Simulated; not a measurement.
## Single-point calculation, with input and output: SiNH$_{4}$S (charge +1)

- system: SiNH$_{4}$S, charge +1
- method: RKS PBE-D4/def2-TZVPP

The geometry comes from this level: PBE0-D4/def2-TZVP.

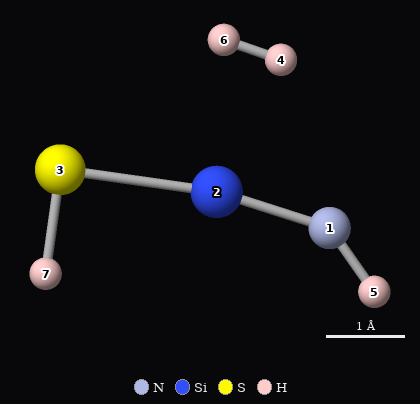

Figure 1. The structure as given in the input (ball-and-stick view, seen on its broad side; atoms are numbered from 1 in the order of the input).

Input file
```yaml
crystal:
  periodic: [false, false, false]
  atoms:
    - {symbol: N, position_ang: [-0.692716, 0.431686, -0.792204]}
    - {symbol: Si, position_ang: [0.284812, -0.167542, 0.228638]}
    - {symbol: S, position_ang: [1.802785, -0.995958, 1.321165]}
    - {symbol: H, position_ang: [-1.159611, 0.180647, 1.408299]}
    - {symbol: H, position_ang: [-0.789212, 0.673114, -1.765402]}
    - {symbol: H, position_ang: [-0.683135, -0.139391, 1.938935]}
    - {symbol: H, position_ang: [2.557307, -1.088763, 0.196978]}
basis:
  gaussian: {orbitals: def2-TZVPP}
total_charge: 1
hamiltonian: {xc: pbe, dispersion: d4}
```

Hardware: 2 threads of AMD EPYC, 15 GiB of memory available, shared host.

Launch command:
```bash
dft run in.yaml --threads 2 --pin off --events-out ev --progress --plain --max-ram 4352MiB
```

The program's output
```
Functional definition: PBE
  name "PBE"
  cite "Perdew, Burke & Ernzerhof, Phys. Rev. Lett. 77, 3865 (1996) doi:10.1103/PhysRevLett.77.3865"
  parent pbe
  parameter kappa = 0.804
  parameter beta = 0.06672455060314922
  exchange = pbe_x(kappa = kappa, mu = beta*pi^2/3)
  correlation = pbe_c(beta = beta)
963 factors; their error is unknown
mean field evaluation 1: about -20226.4575 eV, gradient 1.1e2 eV
mean field evaluation 2: about -20082.9553 eV, gradient 1.8e2 eV
mean field evaluation 4: about -20245.2201 eV, gradient 4.0e1 eV
mean field evaluation 8: about -20249.4352 eV, gradient 7.8e-1 eV
mean field evaluation 16: about -20249.4123 eV, gradient 1.0e-4 eV
mean field -20249.41228602 eV, -744.1521759667 hartree, gradient 1.6e-5 eV, S^2 0.000000; 0 other end points of the search recorded, 0 dependent functions left out
reference -20249.41232165 eV, -744.1521772762 hartree; 20, 20 occupied and 151, 151 virtual orbitals, 963 factors
Total energy: -20249.53981008 eV, -744.1568623894 hartree
```

Summary

- outcome: converged
- total energy: −20249.5398 eV
- mean-field energy: −20249.4123 eV
- dispersion energy: −0.1275 eV
- SCF solution under orbital rotations: stable
- wall time: 1.4 s (CPU time 2.6 s)
- peak memory: 0.19 GiB
